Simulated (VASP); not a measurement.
## Core-hole spectrum of MoS2

Aim: an X-ray absorption edge of MoS2 by the supercell core-hole method. The cell has space group P6_3/mmc. The start is a cell from a database of measured crystal structures.

Calculated with VASP 6.6.1; PBE, no spin polarisation; plane waves and PAW (Mo_sv, Mo_sv, S), in the first sound run; inputs show where later runs differ.

The database entry behind the starting cell differs from later determinations by our own check (about 0.3 % long), so it need not match the best structure at ambient conditions.

**1. Set-up**

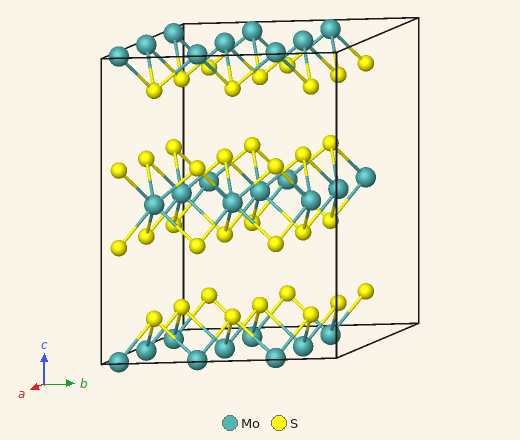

The starting structure, seen slightly off an axis (molybdenum teal, sulfur yellow). Some periodic images of atoms are drawn too.

The cell holds 54 atoms: 18 Mo and 36 S. Its edges and angles: a = 9.507 Å, b = 9.507 Å, c = 12.324 Å, α = 90.0°, β = 90.0°, γ = 120.0°. It derives from MoS2, repeated 3×3×1. Nearest the centre at fractional (0.111, 0.222, 0.250): Mo1 at 0.00 Å, S28 at 2.41 Å, S46 at 2.41 Å, S34 at 2.41 Å, S52 at 2.41 Å, S47 at 2.41 Å, S29 at 2.41 Å, Mo4 at 3.17 Å.

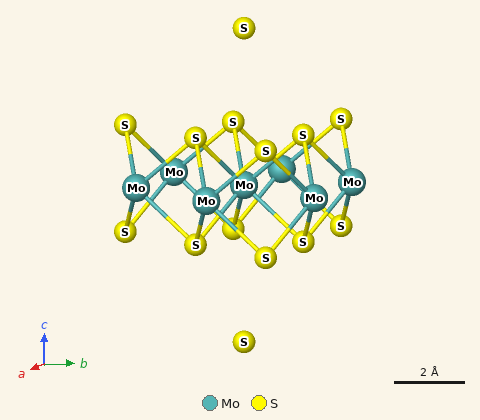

The atoms within 5 Å of the centre. Bonds to atoms that aren't drawn are left out.

**2. Supercell without a hole**

The cell without a hole gives, with ICORELEVEL = 1, the Kohn-Sham core levels of the initial state. It is a supercell, which puts a hole 9.5 Å from its nearest image.

The input, INCAR:

```
SYSTEM = MoS2
PREC = Accurate
ENCUT = 400
EDIFF = 1E-05
NELM = 100
ISMEAR = 0
SIGMA = 0.05
LREAL = Auto
ALGO = Fast
GGA = PE
NBANDS = 272
LASPH = .TRUE.
LWAVE = .FALSE.
LCHARG = .FALSE.
NCORE = 8
ICORELEVEL = 1
```

The input, POSCAR:

```
MoS2
1.0
    9.5070000000      0.0000000000      0.0000000000
   -4.7535000000      8.2333035138      0.0000000000
    0.0000000000      0.0000000000     12.3240000000
Mo Mo S
1 17 36
Direct
    0.1111111111      0.2222222222      0.2500000000
    0.1111111111      0.5555555556      0.2500000000
    0.1111111111      0.8888888889      0.2500000000
    0.4444444444      0.2222222222      0.2500000000
    0.4444444444      0.5555555556      0.2500000000
    0.4444444444      0.8888888889      0.2500000000
    0.7777777778      0.2222222222      0.2500000000
    0.7777777778      0.5555555556      0.2500000000
    0.7777777778      0.8888888889      0.2500000000
    0.2222222222      0.1111111111      0.7500000000
    0.2222222222      0.4444444444      0.7500000000
    0.2222222222      0.7777777778      0.7500000000
    0.5555555556      0.1111111111      0.7500000000
    0.5555555556      0.4444444444      0.7500000000
    0.5555555556      0.7777777778      0.7500000000
    0.8888888889      0.1111111111      0.7500000000
    0.8888888889      0.4444444444      0.7500000000
    0.8888888889      0.7777777778      0.7500000000
    0.1111111111      0.2222222222      0.6230000000
    0.1111111111      0.5555555556      0.6230000000
    0.1111111111      0.8888888889      0.6230000000
    0.4444444444      0.2222222222      0.6230000000
    0.4444444444      0.5555555556      0.6230000000
    0.4444444444      0.8888888889      0.6230000000
    0.7777777778      0.2222222222      0.6230000000
    0.7777777778      0.5555555556      0.6230000000
    0.7777777778      0.8888888889      0.6230000000
    0.2222222222      0.1111111111      0.1230000000
    0.2222222222      0.4444444444      0.1230000000
    0.2222222222      0.7777777778      0.1230000000
    0.5555555556      0.1111111111      0.1230000000
    0.5555555556      0.4444444444      0.1230000000
    0.5555555556      0.7777777778      0.1230000000
    0.8888888889      0.1111111111      0.1230000000
    0.8888888889      0.4444444444      0.1230000000
    0.8888888889      0.7777777778      0.1230000000
    0.1111111111      0.2222222222      0.8770000000
    0.1111111111      0.5555555556      0.8770000000
    0.1111111111      0.8888888889      0.8770000000
    0.4444444444      0.2222222222      0.8770000000
    0.4444444444      0.5555555556      0.8770000000
    0.4444444444      0.8888888889      0.8770000000
    0.7777777778      0.2222222222      0.8770000000
    0.7777777778      0.5555555556      0.8770000000
    0.7777777778      0.8888888889      0.8770000000
    0.2222222222      0.1111111111      0.3770000000
    0.2222222222      0.4444444444      0.3770000000
    0.2222222222      0.7777777778      0.3770000000
    0.5555555556      0.1111111111      0.3770000000
    0.5555555556      0.4444444444      0.3770000000
    0.5555555556      0.7777777778      0.3770000000
    0.8888888889      0.1111111111      0.3770000000
    0.8888888889      0.4444444444      0.3770000000
    0.8888888889      0.7777777778      0.3770000000
```

The input, KPOINTS:

```
Automatic mesh
0
Gamma
2 2 2
0 0 0
```

PAW data sets: Mo_sv, Mo_sv and S (PBE family, release 64).

The run is started by

```console
$ mpirun -np 8 vasp_std
```

What it wrote:

```text
[banner, memory and clock lines left out]
running    8 mpi-ranks, on    1 nodes
 distrk:  each k-point on    8 cores,    1 groups
 distr:  one band on    8 cores,    1 groups

 POSCAR found type information on POSCAR MoMoS
 POSCAR found :  3 types and      54 ions
|                                                                             |
|           W    W    AA    RRRRR   N    N  II  N    N   GGGG   !!!           |
|           W    W   A  A   R    R  NN   N  II  NN   N  G    G  !!!           |
|           W    W  A    A  R    R  N N  N  II  N N  N  G       !!!           |
|           W WW W  AAAAAA  RRRRR   N  N N  II  N  N N  G  GGG   !            |
|           WW  WW  A    A  R   R   N   NN  II  N   NN  G    G                |
|           W    W  A    A  R    R  N    N  II  N    N   GGGG   !!!           |
|                                                                             |
|     For optimal performance we recommend to set                             |
|       NCORE = 2 up to number-of-cores-per-socket                            |
|     NCORE specifies how many cores store one orbital (NPAR=cpu/NCORE).      |
|     This setting can greatly improve the performance of VASP for DFT.       |
|     The default, NCORE=1 might be grossly inefficient on modern             |
|     multi-core architectures or massively parallel machines. Do your        |
|     Unfortunately you need to use the default for GW and RPA                |
|     calculations (for HF NCORE is supported but not extensively tested      |
|     yet).                                                                   |
|                                                                             |

 LDA part: xc-table for (Slater+PW92), standard interpolation
 POSCAR, INCAR and KPOINTS ok, starting setup
 FFT: planning ... GRIDC
 FFT: planning ... GRID_SOFT
 FFT: planning ... GRID
 WAVECAR not read
 entering main loop
       N       E                     dE             d eps       ncg     rms          rms(c)
DAV:   1     0.392876321261E+04    0.39288E+04   -0.22944E+05  2568   0.134E+03
DAV:   2    -0.100697731114E+03   -0.40295E+04   -0.39114E+04  2656   0.377E+02
DAV:   3    -0.408249078356E+03   -0.30755E+03   -0.30385E+03  2696   0.890E+01
DAV:   4    -0.418669639458E+03   -0.10421E+02   -0.10349E+02  2632   0.162E+01
DAV:   5    -0.419058105751E+03   -0.38847E+00   -0.38744E+00  3000   0.288E+00    0.102E+02
RMM:   6    -0.396080029961E+03    0.22978E+02   -0.18538E+02  2427   0.208E+01    0.334E+01
RMM:   7    -0.392170630080E+03    0.39094E+01   -0.20711E+01  2334   0.775E+00    0.213E+01
RMM:   8    -0.392572176696E+03   -0.40155E+00   -0.10518E+01  2555   0.434E+00    0.341E+00
RMM:   9    -0.392523492615E+03    0.48684E-01   -0.26434E+00  2674   0.213E+00    0.282E+00
RMM:  10    -0.392477922637E+03    0.45570E-01   -0.55827E-01  2750   0.112E+00    0.554E-01
RMM:  11    -0.392487217968E+03   -0.92953E-02   -0.12984E-01  2995   0.431E-01    0.477E-01
RMM:  12    -0.392489072799E+03   -0.18548E-02   -0.40334E-02  2932   0.249E-01    0.230E-01
RMM:  13    -0.392488648968E+03    0.42383E-03   -0.75224E-03  2776   0.111E-01    0.945E-02
RMM:  14    -0.392488890488E+03   -0.24152E-03   -0.33174E-03  2879   0.623E-02    0.753E-02
RMM:  15    -0.392488934882E+03   -0.44393E-04   -0.87018E-04  2833   0.350E-02    0.492E-02
RMM:  16    -0.392488953072E+03   -0.18190E-04   -0.25512E-04  2343   0.167E-02    0.195E-02
RMM:  17    -0.392488957488E+03   -0.44159E-05   -0.84045E-05  2000   0.917E-03
   1 F= -.39248896E+03 E0= -.39248896E+03  d E =-.473115E-26
```

Run time: 81 s. Hardware: 8 MPI ranks of Intel Xeon 6975P-C (Granite Rapids), shared host; peak memory 2 GiB; 11 min of CPU time.

The logs omit lines about the potential files and the build; timing stands in the text.

(Part 1 of 4 ends here.)

[Lines on the potential files, build, host, timing and source positions are cut from VASP's logs without a mark.]

[Logs are printed without paths, hosts, clocks, repeated set-up lines and the standing remarks that a program may print on its own settings, such as how far it seeks lower states.]

[Hosts, paths, dates, database ids (printed as entryN), source tags and the programs' standing remarks are cut or masked in the printed files.]
